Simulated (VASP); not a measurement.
## Al2Cu with r2SCAN: from relaxation to properties

Aim: relax Al2Cu, then compute properties on the relaxed cell. The steps: full relaxation (r2SCAN), density, ELF and potential (r2SCAN), band structure (r2SCAN), total and projected DOS (r2SCAN) and vibrations at Γ (r2SCAN). The start is a computed cell from the Materials Project.

Calculated with VASP 6.6.1; r2SCAN; plane waves and PAW (Al, Cu).

### Step 1. Starting point

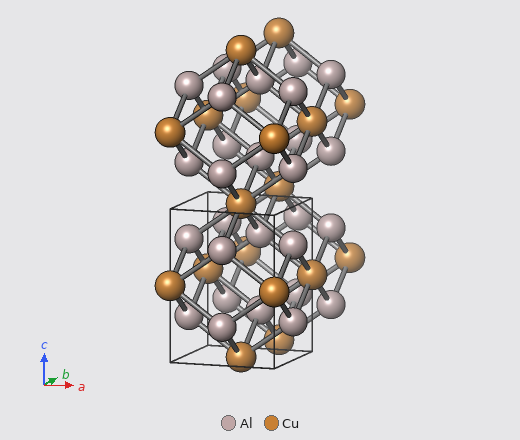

The cell as given, slightly off an axis (aluminium light grey, copper orange). 1×2×2 cells are drawn. This picture shows the conventional cell, with its axes. Some periodic images of atoms are drawn too.

### Step 2. Full relaxation (r2SCAN)

Properties are meant for the cell that this level of theory prefers, so cell and atoms are relaxed first (ISIF = 3) until forces and stress are small; EDIFFG sets the threshold. r2SCAN adds the kinetic-energy density, costs more than a GGA and is run with LASPH.

File INCAR:

```
SYSTEM = Al2Cu
PREC = Accurate
ENCUT = 400
EDIFF = 1E-06
NELM = 100
ISMEAR = 1
SIGMA = 0.2
LREAL = .FALSE.
ALGO = Normal
METAGGA = R2SCAN
LASPH = .TRUE.
NBANDS = 14
LORBIT = 11
LWAVE = .FALSE.
LCHARG = .FALSE.
KPAR = 2
IBRION = 2
NSW = 60
ISIF = 3
EDIFFG = -0.01
```

File POSCAR:

```
Al2Cu
1.0
   -2.0303375000      2.0303375000      2.8510940000
    2.0303375000     -2.0303375000      2.8510940000
    2.0303375000      2.0303375000     -2.8510940000
Al Cu
2 1
Direct
    0.7500000000      0.2500000000      0.5000000000
    0.2500000000      0.7500000000      0.5000000000
    0.5000000000      0.5000000000      0.0000000000
```

File KPOINTS:

```
Automatic mesh
0
Gamma
8 8 8
0 0 0
```

Potentials, in the order of the species: Al and Cu (PBE family, release 64).

Run with:

```sh
mpirun -np 2 vasp_std
```

Log:

```text
[banner, memory and clock lines left out]
running    2 mpi-ranks, on    1 nodes
 distrk:  each k-point on    1 cores,    2 groups
 distr:  one band on    1 cores,    1 groups

 POSCAR found type information on POSCAR AlCu
 POSCAR found :  2 types and       3 ions
|                                                                             |
|               ----> ADVICE to this user running VASP <----                  |
|                                                                             |
|     You enforced a specific xc type in the INCAR file but a different       |
|     [... a line on the potential file left out ...]
|     I HOPE YOU KNOW WHAT YOU ARE DOING!                                     |
|                                                                             |

 LDA part: xc-table for (None), standard interpolation
 POSCAR, INCAR and KPOINTS ok, starting setup
 FFT: planning ... GRIDC
 FFT: planning ... GRID_SOFT
 FFT: planning ... GRID
 WAVECAR not read
 entering main loop
       N       E                     dE             d eps       ncg     rms          rms(c)
DAV:   1     0.477955175026E+02    0.47796E+02   -0.61534E+03  1652   0.109E+03
DAV:   2    -0.265417009840E+02   -0.74337E+02   -0.66293E+02  1724   0.210E+02
DAV:   3    -0.289800706855E+02   -0.24384E+01   -0.23682E+01  2172   0.468E+01
DAV:   4    -0.290289890808E+02   -0.48918E-01   -0.48901E-01  2056   0.571E+00
DAV:   5    -0.290312257982E+02   -0.22367E-02   -0.22366E-02  2552   0.133E+00    0.143E+01
DAV:   6    -0.284250912907E+02    0.60613E+00   -0.41357E+01  1922   0.227E+02    0.114E+01
DAV:   7    -0.249827226466E+02    0.34424E+01   -0.90799E+00  2102   0.863E+01    0.220E+00
DAV:   8    -0.249834160160E+02   -0.69337E-03   -0.13523E+00  2440   0.348E+01    0.239E+00
DAV:   9    -0.249208337178E+02    0.62582E-01   -0.20335E-01  2264   0.148E+01    0.693E-01
DAV:  10    -0.249255938204E+02   -0.47601E-02   -0.94040E-03  2638   0.206E+00    0.619E-01
DAV:  11    -0.249202049171E+02    0.53889E-02   -0.83674E-03  2210   0.336E+00    0.222E-01
DAV:  12    -0.249197836114E+02    0.42131E-03   -0.20282E-03  2594   0.126E+00    0.228E-02
DAV:  13    -0.249197905679E+02   -0.69566E-05   -0.85903E-05  2560   0.120E-01    0.186E-02
DAV:  14    -0.249197878941E+02    0.26739E-05   -0.32990E-06  1780   0.535E-02    0.112E-03
DAV:  15    -0.249197882490E+02   -0.35497E-06   -0.16047E-07  1108   0.144E-02
   1 F= -.24919788E+02 E0= -.24920556E+02  d E =-.249198E+02
 curvature:   0.00 expect dE= 0.000E+00 dE for cont linesearch  0.000E+00
 trial: gam= 0.00000 g(F)=  0.533E-44 g(S)=  0.815E-03 ort = 0.000E+00 (trialstep = 0.100E+01)
 search vector abs. value=  0.815E-03
 bond charge predicted
       N       E                     dE             d eps       ncg     rms          rms(c)
DAV:   1    -0.249215163305E+02   -0.17284E-02   -0.35385E-02  2286   0.275E+00    0.278E-01
DAV:   2    -0.249210362477E+02    0.48008E-03   -0.53697E-03  2144   0.271E+00    0.187E-01
DAV:   3    -0.249204977709E+02    0.53848E-03   -0.18978E-03  2138   0.164E+00    0.103E-01
DAV:   4    -0.249203585736E+02    0.13920E-03   -0.15573E-04  2574   0.413E-01    0.626E-03
DAV:   5    -0.249203593773E+02   -0.80369E-06   -0.89440E-06  2100   0.462E-02
   2 F= -.24920359E+02 E0= -.24921175E+02  d E =-.571128E-03
[...]
3 F= -.24920445E+02 E0= -.24921273E+02  d E =-.656925E-03
 curvature:  -0.76 expect dE=-0.193E-04 dE for cont linesearch -0.277E-05
 ZBRENT: extrapolating
 opt :   1.5716  next Energy=   -24.920448 (dE=-0.660E-03)
 bond charge predicted
       N       E                     dE             d eps       ncg     rms          rms(c)
DAV:   1    -0.249204611696E+02   -0.16248E-04   -0.38674E-04  2312   0.290E-01    0.292E-02
DAV:   2    -0.249204549902E+02    0.61794E-05   -0.59095E-05  2150   0.284E-01    0.195E-02
DAV:   3    -0.249204496237E+02    0.53665E-05   -0.20979E-05  2138   0.172E-01    0.109E-02
DAV:   4    -0.249204487022E+02    0.92155E-06   -0.10623E-06  1054   0.441E-02
   4 F= -.24920449E+02 E0= -.24921278E+02  d E =-.660453E-03
 curvature:  -0.78 expect dE=-0.921E-05 dE for cont linesearch -0.464E-06
 trial: gam=-0.01253 g(F)=  0.259E-43 g(S)=  0.118E-04 ort = 0.220E-04 (trialstep = 0.111E+01)
 search vector abs. value=  0.114E-04
 reached required accuracy - stopping structural energy minimisation
```

Run time: 70 s. Hardware: 2 MPI ranks of Intel Xeon 6975P-C (Granite Rapids), shared host; peak memory 0.33 GiB; 2.3 min of CPU time.

Lines that name or quote the potential files are left out of all logs, and their timing lines are given in words.

Parts of OUTCAR (step 2):

```text
ion  position               nearest neighbor table
   1  0.750  0.250  0.500-   3 2.48   3 2.48   3 2.48   3 2.48   2 2.85   2 2.85   2 2.87   2 2.87
                             2 2.87   2 2.87
   2  0.250  0.750  0.500-   3 2.48   3 2.48   3 2.48   3 2.48   1 2.85   1 2.85   1 2.87   1 2.87
                             1 2.87   1 2.87
   3  0.500  0.500  0.000-   2 2.48   1 2.48   1 2.48   2 2.48   1 2.48   2 2.48   2 2.48   1 2.48

  LATTYP: Found a body centered tetragonal cell.
 ALAT       =     4.0606750000
 C/A-ratio  =     1.4042463384

 Subroutine GETGRP returns: Found 16 space group operations
 (whereof 16 operations were pure point group operations)

The static configuration has the point symmetry D_4h.

 Found     59 irreducible k-points:

   k-points           NKPTS =     59   k-points in BZ     NKDIM =     59   number of bands    NBANDS=     14

   dimension x,y,z NGX =    28 NGY =   28 NGZ =   28
   dimension x,y,z NGXF=    56 NGYF=   56 NGZF=   56

   ENCUT  =  400.0 eV  29.40 Ry    5.42 a.u.   6.60  6.60  6.60*2*pi/ulx,y,z

   NELECT =      17.0000    total number of electrons

 k-points in reciprocal lattice and weights: Automatic mesh
   0.00000000  0.00000000  0.00000000       0.002
   0.12500000  0.00000000  0.00000000       0.016
   0.25000000  0.00000000  0.00000000       0.016
   0.37500000  0.00000000 -0.00000000       0.016
   0.50000000  0.00000000  0.00000000       0.008
   0.12500000  0.12500000  0.00000000       0.016
   0.25000000  0.12500000 -0.00000000       0.031
   0.37500000  0.12500000  0.00000000       0.031
   0.50000000  0.12500000  0.00000000       0.031
[...]
-0.37500000 -0.37500000  0.37500000       0.004
   0.50000000  0.50000000  0.50000000       0.002

 average (electrostatic) potential at core
       1 -76.0513       2 -76.0513       3 -70.8375

 E-fermi :   7.1294

 k-point     1 :       0.0000    0.0000    0.0000
  band No.  band energies     occupation
    ...
      2       2.3198      2.00000
      3       2.3202      2.00000
      4       2.3203      2.00000
      5       2.8901      2.00000
      6       2.8904      2.00000
      7      10.1321     -0.00000
      8      10.1321     -0.00000
      9      10.1341     -0.00000
     10      10.2355     -0.00000
     11      10.2385     -0.00000
    ...

 k-point     2 :       0.1250    0.0000    0.0000
  band No.  band energies     occupation
    ...
      2       2.2491      2.00000
      3       2.3537      2.00000
      4       2.3540      2.00000
      5       2.8825      2.00000
      6       2.8828      2.00000
      7       7.5460     -0.01212
      8       9.1599     -0.00000
      9       9.1603     -0.00000
     10      11.2199      0.00000
     11      11.3263      0.00000
    ...

 k-point     3 :       0.2500    0.0000    0.0000
  band No.  band energies     occupation
    ...
      3       2.4229      2.00000
      4       2.4231      2.00000
      5       2.8855      2.00000
      6       2.8858      2.00000
      7       5.0462      2.00000
      8       8.3943     -0.00000
      9       8.3956     -0.00000
     10      11.1818      0.00000
     11      11.1839      0.00000
     12      11.2370      0.00000
    ...

  Total        0.0095364      0.0095364      0.0235209      0.0000000     -0.0000000      0.0000000
  in kB        0.3256719      0.3256719      0.8032443      0.0000000     -0.0000000      0.0000000
  external PRESSURE =       0.4848627 kB  Pullay stress =       0.0000000 kB

  energy-cutoff  :      400.00
  volume of cell :       46.92
      direct lattice vectors                 reciprocal lattice vectors
    -2.024344498  2.024344498  2.862115362     0.000000000  0.246993533  0.174695963
     2.024344498 -2.024344498  2.862115362     0.246993533  0.000000000  0.174695963
     2.024344498  2.024344498 -2.862115362     0.246993533  0.246993533  0.000000000

 POSITION                                       TOTAL-FORCE (eV/Angst)
 -----------------------------------------------------------------------------------
      0.00000      2.02434      1.43106         0.000000      0.000000      0.000000
      2.02434      0.00000      1.43106        -0.000000     -0.000000      0.000000
      0.00000      0.00000      2.86212        -0.000000     -0.000000     -0.000000
 -----------------------------------------------------------------------------------
    total drift:                                0.000000     -0.000000      0.000000

  FREE ENERGIE OF THE ION-ELECTRON SYSTEM (eV)
  ---------------------------------------------------
  free  energy   TOTEN  =       -24.9204487022 eV

  energy  without entropy=      -24.9229359249  energy(sigma->0) =      -24.92127778

 reached required accuracy - stopping structural energy minimisation

 total charge
# of ion       s       p       d       tot
------------------------------------------
    1        0.404   0.393   0.000   0.798
    2        0.404   0.393   0.000   0.798
    3        0.560   0.629   9.085  10.274
--------------------------------------------------
tot          1.369   1.415   9.085  11.870

[... 3 further parts left out ...]
```

This run has no spin polarisation. Its electron count is odd, so without a moment it is a metal by construction. The PAW data sets were made with PBE, which is usual practice but a small mismatch for other functionals. The run keeps the 16 symmetry operations of its start, so it cannot find a distortion of lower symmetry.

The steps of the relaxation:

```
step  energy less that of the first step (eV)  largest force (eV/Å)  pressure (GPa)  volume (Å³)
   1                                   0.0000                0.0000           -0.09        47.01
   2                                  -0.0006                0.0000            0.00        46.95
   3                                  -0.0007                0.0000            0.06        46.92
   4                                  -0.0007                0.0000            0.05        46.92
```

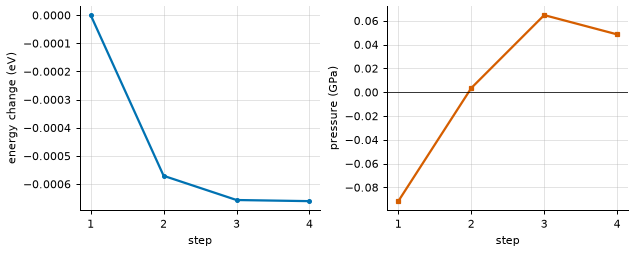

Energy and pressure along the relaxation.

```
     cell as run  before   after  change
           a (Å)   4.046   4.048  +0.0 %
           b (Å)   4.046   4.048  +0.0 %
           c (Å)   4.046   4.048  +0.0 %
           α (°)  119.77  119.99  +0.2 %
           β (°)  119.77  119.99  +0.2 %
           γ (°)   90.41   90.01  -0.4 %
volume (Å³/atom)   15.67   15.64  -0.2 %
```

The relaxed structure:

```xyz
3
Lattice="-2.0243 2.0243 2.8621 2.0243 -2.0243 2.8621 2.0243 2.0243 -2.8621" Properties=species:S:1:pos:R:3 pbc="T T T"
Al    0.0000    2.0243    1.4311
Al    2.0243    0.0000    1.4311
Cu    0.0000    0.0000    2.8621
```

Numbers from this step:

```yaml
electrons: 17
bands: 14
irreducible_k_points: 59
symmetry_operations: 16
free_energy_toten: -24.92 eV
energy_at_zero_smearing: -24.92 eV
fermi_energy: 7.129 eV
pressure: 0.04849 GPa
metallic: yes
scf_cycles_over_all_ionic_steps: 29
```

It ends with forces that vanish by symmetry and a pressure of 0.05 GPa.

### Step 3. Density, ELF and potential (r2SCAN)

The relaxed cell gets a fresh self-consistent run, on a basis set for its own volume, to fix the density and to check the remaining stress.

INCAR: that of step 2 with these lines changed.

```diff
@@ -14,7 +14,5 @@
 LWAVE = .FALSE.
-LCHARG = .FALSE.
-KPAR = 2
-IBRION = 2
-NSW = 60
-ISIF = 3
-EDIFFG = -0.01
+LCHARG = .TRUE.
+ISIF = 2
+LELF = .TRUE.
+LVHAR = .TRUE.
```

File POSCAR:

```
Al2Cu
1.0
    0.0000000000      2.8626087500      2.8626087500
    2.8626087500      0.0000000000      2.8626087500
    2.8626087500      2.8626087500      0.0000000000
Al Cu
2 1
Direct
    0.2500000000      0.2500000000      0.2500000000
    0.7500000000      0.7500000000      0.7500000000
    0.5000000000      0.5000000000      0.5000000000
```

File KPOINTS:

```
Automatic mesh
0
Gamma
7 7 7
0 0 0
```

The cell reached was symmetrised within 0.01 Å before this step, which raises the operations from 16 to 48, which the run then keeps.

Run with:

```sh
mpirun -np 2 vasp_std
```

Log:

```text
[banner, memory and clock lines left out]
running    2 mpi-ranks, on    1 nodes
 distrk:  each k-point on    2 cores,    1 groups
 distr:  one band on    1 cores,    2 groups

 POSCAR found type information on POSCAR AlCu
 POSCAR found :  2 types and       3 ions
 [... a notice as in an earlier step ...]

 LDA part: xc-table for (None), standard interpolation
 POSCAR, INCAR and KPOINTS ok, starting setup
 FFT: planning ... GRIDC
 FFT: planning ... GRID_SOFT
 FFT: planning ... GRID
 WAVECAR not read
 entering main loop
       N       E                     dE             d eps       ncg     rms          rms(c)
DAV:   1     0.469788302849E+02    0.46979E+02   -0.61301E+03   560   0.109E+03
DAV:   2    -0.266014993331E+02   -0.73580E+02   -0.66418E+02   578   0.206E+02
DAV:   3    -0.289721857910E+02   -0.23707E+01   -0.23131E+01   748   0.469E+01
DAV:   4    -0.290146747008E+02   -0.42489E-01   -0.42469E-01   660   0.522E+00
DAV:   5    -0.290167378850E+02   -0.20632E-02   -0.20631E-02   876   0.127E+00    0.143E+01
DAV:   6    -0.284117963869E+02    0.60494E+00   -0.42094E+01   650   0.227E+02    0.114E+01
DAV:   7    -0.249684753666E+02    0.34433E+01   -0.91027E+00   710   0.864E+01    0.219E+00
DAV:   8    -0.249713937707E+02   -0.29184E-02   -0.13834E+00   834   0.348E+01    0.241E+00
DAV:   9    -0.249084676084E+02    0.62926E-01   -0.20374E-01   768   0.146E+01    0.704E-01
DAV:  10    -0.249128174606E+02   -0.43499E-02   -0.91563E-03   894   0.184E+00    0.624E-01
DAV:  11    -0.249076851089E+02    0.51324E-02   -0.73202E-03   758   0.311E+00    0.245E-01
DAV:  12    -0.249070927155E+02    0.59239E-03   -0.23900E-03   862   0.144E+00    0.263E-02
DAV:  13    -0.249071009267E+02   -0.82112E-05   -0.11932E-04   886   0.150E-01    0.200E-02
DAV:  14    -0.249070978627E+02    0.30640E-05   -0.37824E-06   578   0.555E-02    0.189E-03
DAV:  15    -0.249070980438E+02   -0.18105E-06   -0.14817E-07   364   0.109E-02
   1 F= -.24907098E+02 E0= -.24907034E+02  d E =-.192470E-03
```

Elapsed: 15 s, on 2 MPI ranks; peak memory 0.25 GiB; 28 s of CPU time.

OUTCAR, selected parts (step 3):

```text
  LATTYP: Found a face centered cubic cell.
 ALAT       =     5.7252175000

 Subroutine GETGRP returns: Found 48 space group operations
 (whereof 48 operations were pure point group operations)

The static configuration has the point symmetry O_h .

 Found     20 irreducible k-points:

   k-points           NKPTS =     20   k-points in BZ     NKDIM =     20   number of bands    NBANDS=     14

   NELECT =      17.0000    total number of electrons

 E-fermi :   7.0273

 k-point     1 :       0.0000    0.0000    0.0000
  band No.  band energies     occupation
    ...
      2       2.3226      2.00000
      3       2.3227      2.00000
      4       2.3227      2.00000
      5       2.8918      2.00000
      6       2.8918      2.00000
      7      10.1338     -0.00000
      8      10.1339     -0.00000
      9      10.1339     -0.00000
     10      10.2384     -0.00000
     11      10.2384     -0.00000
    ...

 k-point     2 :       0.1429    0.0000    0.0000
  band No.  band energies     occupation
    ...
      2       2.2293      2.00000
      3       2.3656      2.00000
      4       2.3657      2.00000
      5       2.8828      2.00000
      6       2.8829      2.00000
      7       7.1643      0.09118
      8       9.0360     -0.00000
      9       9.0360     -0.00000
     10      11.2343      0.00000
     11      11.4385      0.00000
    ...

  Total        0.0723583      0.0723583      0.0723583      0.0000000     -0.0000000      0.0000000
  in kB        2.4710583      2.4710583      2.4710583      0.0000000     -0.0000000      0.0000000
  external PRESSURE =       2.4710583 kB  Pullay stress =       0.0000000 kB

  energy-cutoff  :      400.00
  volume of cell :       46.92
      direct lattice vectors                 reciprocal lattice vectors
     0.000000000  2.862608750  2.862608750    -0.174665853  0.174665853  0.174665853
     2.862608750  0.000000000  2.862608750     0.174665853 -0.174665853  0.174665853
     2.862608750  2.862608750  0.000000000     0.174665853  0.174665853 -0.174665853

 POSITION                                       TOTAL-FORCE (eV/Angst)
 -----------------------------------------------------------------------------------
      1.43130      1.43130      1.43130        -0.000000     -0.000000     -0.000000
      4.29391      4.29391      4.29391         0.000000      0.000000      0.000000
      2.86261      2.86261      2.86261        -0.000000     -0.000000     -0.000000
 -----------------------------------------------------------------------------------
    total drift:                                0.000000      0.000000      0.000000

  FREE ENERGIE OF THE ION-ELECTRON SYSTEM (eV)
  ---------------------------------------------------
  free  energy   TOTEN  =       -24.9070980438 eV

  energy  without entropy=      -24.9069055735  energy(sigma->0) =      -24.90703389

 total charge
# of ion       s       p       d       tot
------------------------------------------
    1        0.405   0.393   0.000   0.798
    2        0.405   0.393   0.000   0.798
    3        0.561   0.628   9.085  10.274
--------------------------------------------------
tot          1.371   1.415   9.085  11.871

[... 2 parts as in an earlier step ...]

[... 7 further parts left out ...]
```

The k-mesh is coarse for a metal.

Numbers from this step:

```
SCF cycles              : 15
irreducible k-points    : 20
symmetry operations     : 48
free energy (TOTEN)     : -24.91 eV
energy at zero smearing : -24.91 eV
Fermi energy            : 7.027 eV
pressure                : 0.2471 GPa
```

Valence electrons inside each PAW sphere by angular momentum. Sphere charges, by row:

```
atom  s (e)  p (e)  d (e)  tot (e)
 Al1  0.405  0.393      0    0.798
 Al2  0.405  0.393      0    0.798
 Cu3  0.561  0.628  9.085    10.27
```

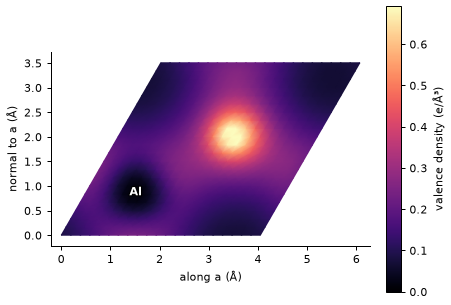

Valence density in the ac plane of the cell as run, not the conventional one, at fractional y = 0.250, with atoms of Al within 0.2 Å of it. It is the smooth field of the valence electrons, not physical close to the nuclei.

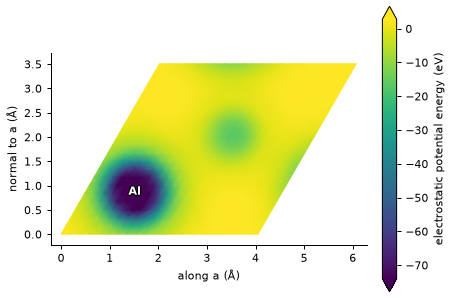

Electrostatic potential energy in the ac plane of the cell as run, not the conventional one, at fractional y = 0.250, with atoms of Al within 0.2 Å of it. With pseudopotentials it is smooth inside the atoms' cores, unlike the true potential.

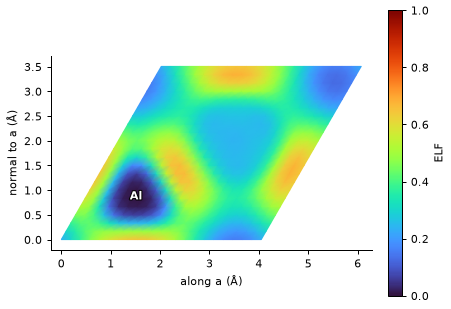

ELF in the ac plane of the cell as run, not the conventional one, at fractional y = 0.250, with atoms of Al within 0.2 Å of it. It is the smooth field of the valence electrons, not physical close to the nuclei.

The pressure is 0.25 GPa and the largest force 0.000 eV/Å.

(Part 1 of 3 ends here.)

[Lines on the potential files, build, host, timing and source positions are cut from VASP's logs without a mark.]

[Logs are printed without paths, hosts, clocks, repeated set-up lines and the standing remarks that a program may print on its own settings, such as how far it seeks lower states.]

[Hosts, paths, dates, database ids (printed as entryN), source tags and the programs' standing remarks are cut or masked in the printed files.]

[A measured line is paired with the nearest computed mode of its activity, which favours agreement.]

[In band tables of VASP the shares of atoms and orbitals are scaled to a sum of 1 inside the atoms' spheres.]
